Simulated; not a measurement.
## Geometry relaxation, with input and output: SiNH5S

System: SiNH5S.
Method: RKS PBE0-D4/def2-TZVP.

Figures and captions count atoms from 1; the log counts them from 0 in places.

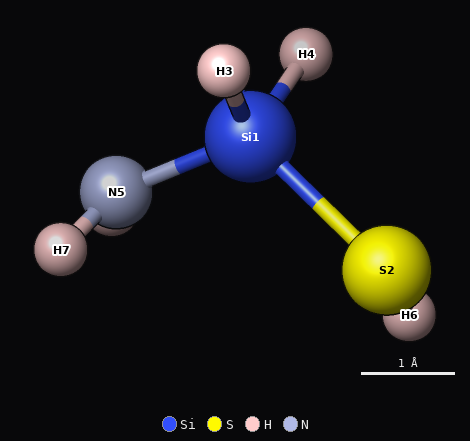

Figure 1. The input geometry (ball-and-stick view, seen at a tilt; atoms are numbered from 1 in the order of the input).

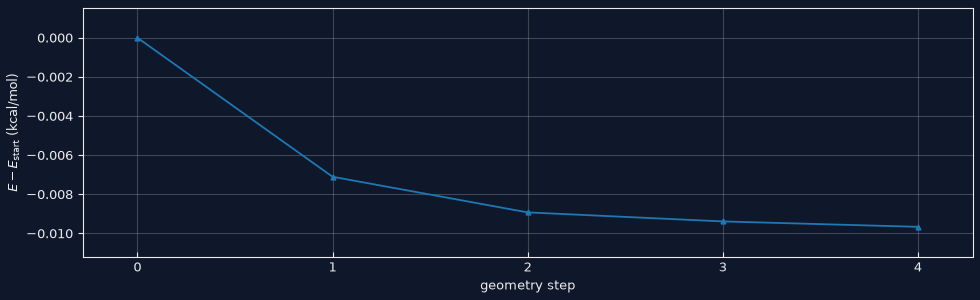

Figure 2. Progress of the relaxation, step by step (the first geometry is step 0 here and step 1 in the log).

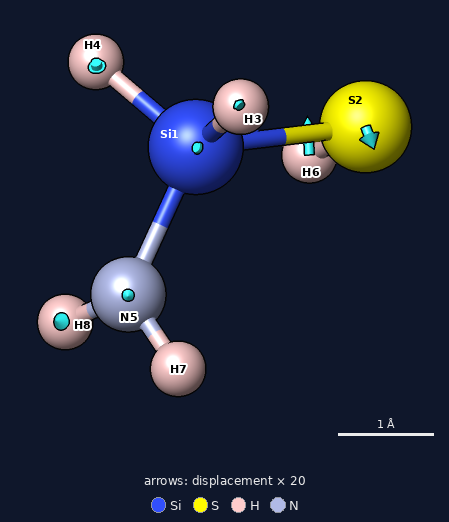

Figure 3. The starting structure with the displacements as teal arrows, magnified 20 times (ball-and-stick view, seen at a tilt). The two geometries are laid on each other by the best rigid fit. Over 4 geometry steps the energy falls by 0.01 kcal/mol. The largest force component goes from 0.077 to 0.0023 eV/Å. The atom that moves furthest after the best rigid fit is H6 (0.021 Å). By element the largest moves are H 0.021 Å, S 0.014 Å, Si 0.005 Å, N 0.005 Å. (Atoms are counted from 1 in the order of the input.)

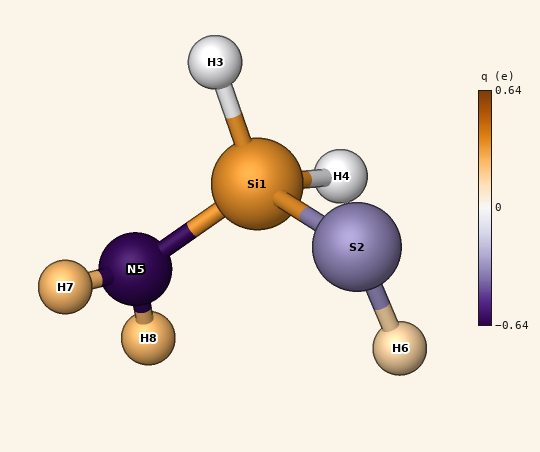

Figure 4. Mulliken charges, as the colour of each atom (ball-and-stick view, seen at a tilt; atoms are numbered from 1 in the order of the input; Mulliken charges depend strongly on the basis). By element: Si +0.35, S −0.34, H −0.02 to +0.24 and N −0.61 e.

The input and output of the run follow.

The input:
```yaml
crystal:
  periodic: [false, false, false]
  atoms:
    - {symbol: Si, position_ang: [-1.436445, 0.430180, 1.281146]}
    - {symbol: S, position_ang: [0.614257, 0.383686, 1.930651]}
    - {symbol: H, position_ang: [-1.893497, -0.931718, 1.642808]}
    - {symbol: H, position_ang: [-2.161803, 1.487559, 2.025297]}
    - {symbol: N, position_ang: [-1.738026, 0.730600, -0.373322]}
    - {symbol: H, position_ang: [0.858565, 1.675358, 1.651828]}
    - {symbol: H, position_ang: [-1.356360, 0.126218, -1.083258]}
    - {symbol: H, position_ang: [-1.820897, 1.677730, -0.704700]}
basis:
  gaussian: {orbitals: def2-TZVP}
hamiltonian: {xc: pbe0, dispersion: d4}
relax: {f_tol: 0.005, max_steps: 200}
```

Run as:
```bash
dft run in.yaml --threads 8 --pin off --events-out ev --progress --plain --max-ram 19148MiB
```

What the program printed:
```
Functional definition: PBE0
  name "PBE0"
  cite "Adamo & Barone, J. Chem. Phys. 110, 6158 (1999) doi:10.1063/1.478522"
  cite "Perdew, Burke & Ernzerhof, Phys. Rev. Lett. 77, 3865 (1996) doi:10.1103/PhysRevLett.77.3865"
  parent pbe
  parameter a = 0.25
  parameter kappa = 0.804
  parameter beta = 0.06672455060314922
  exchange = (1 - a)*pbe_x(kappa = kappa, mu = beta*pi^2/3) + a*exact_x
  correlation = pbe_c(beta = beta)
914 factors; their error is unknown
mean field evaluation 1: about -20272.3362 eV, gradient 5.7e1 eV
mean field evaluation 2: about -20264.3240 eV, gradient 7.9e1 eV
mean field evaluation 4: about -20278.3452 eV, gradient 3.3e0 eV
mean field evaluation 8: about -20278.3705 eV, gradient 2.5e-2 eV
mean field evaluation 16: about -20278.4284 eV, gradient 2.9e-5 eV
mean field -20278.42835201 eV, -745.2184967241 hartree, gradient 2.9e-5 eV, S^2 0.000000; 0 other end points of the search recorded, 0 dependent functions left out
the calculation of the forces begins
reference -20278.42838028 eV, -745.2184977627 hartree; 21, 21 occupied and 114, 114 virtual orbitals, 914 factors
relax step   1: F+E_penalty+E_count = -20278.55716255 eV  Δ(F+E_penalty+E_count) = +0.000e0 eV  max|allowed force component| = 7.659e-2 eV/Å  Δτ_max = 0.0000 Å  (26 SCF iters, accepted)
these checks for a lower state are left out or cut short: starts, cluster_reference, orbital_swaps, neighbouring_geometries, increment
914 factors; their error is unknown
mean field -20278.42867002 eV, -745.2185084106 hartree, gradient 1.0e-5 eV, S^2 0.000000; 0 other end points of the search recorded, 0 dependent functions left out
the calculation of the forces begins
reference -20278.42869829 eV, -745.2185094495 hartree; 21, 21 occupied and 114, 114 virtual orbitals, 914 factors
relax step   2: F+E_penalty+E_count = -20278.55747111 eV  Δ(F+E_penalty+E_count) = -3.086e-4 eV  max|allowed force component| = 3.468e-2 eV/Å  Δτ_max = 0.0153 Å  (30 SCF iters, accepted)
these checks for a lower state are left out or cut short: starts, cluster_reference, orbital_swaps, neighbouring_geometries, increment
914 factors; their error is unknown
mean field -20278.42874290 eV, -745.2185110891 hartree, gradient 1.0e-5 eV, S^2 0.000000; 0 other end points of the search recorded, 0 dependent functions left out
the calculation of the forces begins
reference -20278.42877117 eV, -745.2185121278 hartree; 21, 21 occupied and 114, 114 virtual orbitals, 914 factors
relax step   3: F+E_penalty+E_count = -20278.55754998 eV  Δ(F+E_penalty+E_count) = -7.887e-5 eV  max|allowed force component| = 1.105e-2 eV/Å  Δτ_max = 0.0054 Å  (31 SCF iters, accepted)
these checks for a lower state are left out or cut short: starts, cluster_reference, orbital_swaps, neighbouring_geometries, increment
914 factors; their error is unknown
mean field evaluation 32: about -20278.3690 eV, gradient 2.2e-1 eV
mean field -20278.42875873 eV, -745.2185116707 hartree, gradient 1.1e-5 eV, S^2 0.000000; 0 other end points of the search recorded, 0 dependent functions left out
the calculation of the forces begins
reference -20278.42878700 eV, -745.2185127095 hartree; 21, 21 occupied and 114, 114 virtual orbitals, 914 factors
relax step   4: F+E_penalty+E_count = -20278.55757046 eV  Δ(F+E_penalty+E_count) = -2.048e-5 eV  max|allowed force component| = 5.380e-3 eV/Å  Δτ_max = 0.0021 Å  (22 SCF iters, accepted)
these checks for a lower state are left out or cut short: starts, cluster_reference, orbital_swaps, neighbouring_geometries, increment
914 factors; their error is unknown
mean field -20278.42877196 eV, -745.2185121568 hartree, gradient 1.7e-5 eV, S^2 0.000000; 0 other end points of the search recorded, 0 dependent functions left out
the calculation of the forces begins
reference -20278.42880023 eV, -745.2185131957 hartree; 21, 21 occupied and 114, 114 virtual orbitals, 914 factors
relax step   5: F+E_penalty+E_count = -20278.55758154 eV  Δ(F+E_penalty+E_count) = -1.108e-5 eV  max|allowed force component| = 2.298e-3 eV/Å  Δτ_max = 0.0033 Å  (21 SCF iters, accepted)
914 factors; their error is unknown
mean field -20278.42877196 eV, -745.2185121568 hartree, gradient 2.2e-5 eV, S^2 0.000000; 1 other end points of the search recorded, 0 dependent functions left out
the calculation of the forces begins
reference -20278.42880023 eV, -745.2185131957 hartree; 21, 21 occupied and 114, 114 virtual orbitals, 914 factors
Total energy: -20278.55760981 eV, -745.2232468605 hartree
Atom 0 at    -1.431148     0.431326     1.280506 Å, force    -0.000002     0.001523     0.002298 eV/Å
Atom 1 at     0.618815     0.378211     1.919067 Å, force    -0.000961    -0.001506     0.000391 eV/Å
Atom 2 at    -1.894913    -0.927725     1.645619 Å, force     0.000035    -0.000794     0.000564 eV/Å
Atom 3 at    -2.154917     1.493112     2.020425 Å, force     0.001087    -0.001935    -0.002121 eV/Å
Atom 4 at    -1.740926     0.726522    -0.375029 Å, force    -0.000387     0.000013    -0.000853 eV/Å
Atom 5 at     0.854181     1.677852     1.672602 Å, force     0.000444     0.001499    -0.000446 eV/Å
Atom 6 at    -1.355318     0.126850    -1.086982 Å, force    -0.000431     0.000784     0.000751 eV/Å
Atom 7 at    -1.829979     1.673465    -0.705760 Å, force     0.000216     0.000417    -0.000584 eV/Å
Dipole moment:    -0.062841     0.258712    -0.357333 e Å
```

Trajectory as extended XYZ (Å, eV, eV/Å), 5 frames, from step=1 to step=5:
```
8
Properties=species:S:1:pos:R:3:forces:R:3 step=1 energy=-20278.55716
Si   -1.4364    0.4302    1.2811    0.0766   0.0181   0.0676
S     0.6143    0.3837    1.9307   -0.0354  -0.0061  -0.0270
H    -1.8935   -0.9317    1.6428   -0.0105  -0.0029  -0.0040
H    -2.1618    1.4876    2.0253   -0.0135  -0.0009  -0.0101
N    -1.7380    0.7306   -0.3733   -0.0097  -0.0141  -0.0195
H     0.8586    1.6754    1.6518   -0.0078  -0.0024   0.0067
H    -1.3564    0.1262   -1.0833    0.0007   0.0075  -0.0103
H    -1.8209    1.6777   -0.7047   -0.0003   0.0008  -0.0034
8
Properties=species:S:1:pos:R:3:forces:R:3 step=2 energy=-20278.55747
Si   -1.4311    0.4327    1.2808    0.0129  -0.0188   0.0347
S     0.6193    0.3787    1.9228   -0.0262   0.0182  -0.0134
H    -1.8930   -0.9275    1.6435   -0.0032  -0.0043  -0.0008
H    -2.1603    1.4900    2.0215    0.0095   0.0064   0.0010
N    -1.7393    0.7289   -0.3738   -0.0020  -0.0025  -0.0168
H     0.8548    1.6767    1.6666    0.0066  -0.0051   0.0050
H    -1.3588    0.1247   -1.0845    0.0015   0.0060  -0.0067
H    -1.8258    1.6753   -0.7065    0.0010   0.0000  -0.0030
8
Properties=species:S:1:pos:R:3:forces:R:3 step=3 energy=-20278.55755
Si   -1.4311    0.4320    1.2807   -0.0040   0.0006   0.0111
S     0.6184    0.3793    1.9204    0.0035   0.0034   0.0014
H    -1.8943   -0.9279    1.6436    0.0029  -0.0017   0.0013
H    -2.1582    1.4910    2.0210    0.0045   0.0028   0.0009
N    -1.7400    0.7280   -0.3743   -0.0038  -0.0043  -0.0099
H     0.8573    1.6781    1.6712   -0.0054  -0.0057   0.0005
H    -1.3586    0.1248   -1.0854    0.0010   0.0047  -0.0044
H    -1.8278    1.6743   -0.7069    0.0013   0.0001  -0.0010
8
Properties=species:S:1:pos:R:3:forces:R:3 step=4 energy=-20278.55757
Si   -1.4310    0.4318    1.2807   -0.0046   0.0009   0.0028
S     0.6183    0.3789    1.9203    0.0054   0.0028   0.0009
H    -1.8941   -0.9281    1.6441    0.0003   0.0001   0.0006
H    -2.1563    1.4920    2.0212    0.0014   0.0008  -0.0004
N    -1.7402    0.7278   -0.3746   -0.0026  -0.0052  -0.0016
H     0.8553    1.6780    1.6717   -0.0019  -0.0033   0.0008
H    -1.3580    0.1252   -1.0859    0.0007   0.0033  -0.0032
H    -1.8283    1.6741   -0.7070    0.0012   0.0007   0.0001
8
Properties=species:S:1:pos:R:3:forces:R:3 step=5 energy=-20278.55758
Si   -1.4311    0.4313    1.2805    0.0000   0.0015   0.0023
S     0.6188    0.3782    1.9191   -0.0010  -0.0015   0.0004
H    -1.8949   -0.9277    1.6456    0.0000  -0.0008   0.0006
H    -2.1549    1.4931    2.0204    0.0011  -0.0019  -0.0021
N    -1.7409    0.7265   -0.3750   -0.0004   0.0000  -0.0009
H     0.8542    1.6779    1.6726    0.0004   0.0015  -0.0004
H    -1.3553    0.1268   -1.0870   -0.0004   0.0008   0.0008
H    -1.8300    1.6735   -0.7058    0.0002   0.0004  -0.0006
```

Results in brief:

| quantity | value |
| --- | --- |
| outcome | converged |
| total energy | −20278.5576 eV |
| mean-field energy | −20278.4288 eV |
| dispersion energy | −0.1288 eV |
| SCF solution under orbital rotations | stable |
| largest force (length of the vector) at the end | 0.003 eV/Å |
| dipole moment | 2.14 D |
| hardware | 8 threads of AMD EPYC, 163 GiB of memory available, shared host |
| wall time | 4.2 s (CPU time 25 s) |
| peak memory | 0.6 GiB |
